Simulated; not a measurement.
# Which axis? Three views of BN

BN, orthorhombic, space group Fmm2 (No. 42), a = 2.490 Å, b = 6.555 Å and c = 4.307 Å. The picture shows the structure after relaxing cell and atoms with LDA.

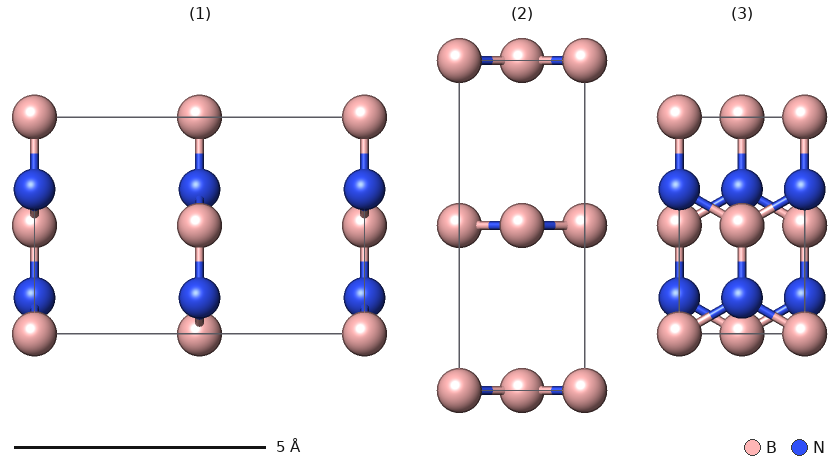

**Panel (1) looks down which axis?** Down a: its outline is spanned by b and c (6.55 by 4.31 Å), which the scale bar confirms.

**Panel (2) looks down which axis?** Down c: its outline is spanned by a and b (2.49 by 6.55 Å), which the scale bar confirms.

**Panel (3) looks down which axis?** Down b: its outline is spanned by a and c (2.49 by 4.31 Å), which the scale bar confirms.

Atoms that lie behind one another merge in such a view: the 23 balls drawn show at 15 places down a, 15 places down b and 9 places down c.

This is not the usual form of BN, which has the space group P6₃/mmc.

Cost of the run (cell relaxation, LDA, BN, 2 atoms, k-mesh 12×12×12, cutoff 420 eV): 4.7 s of wall time on 4 threads of Arm Neoverse V1, shared host.
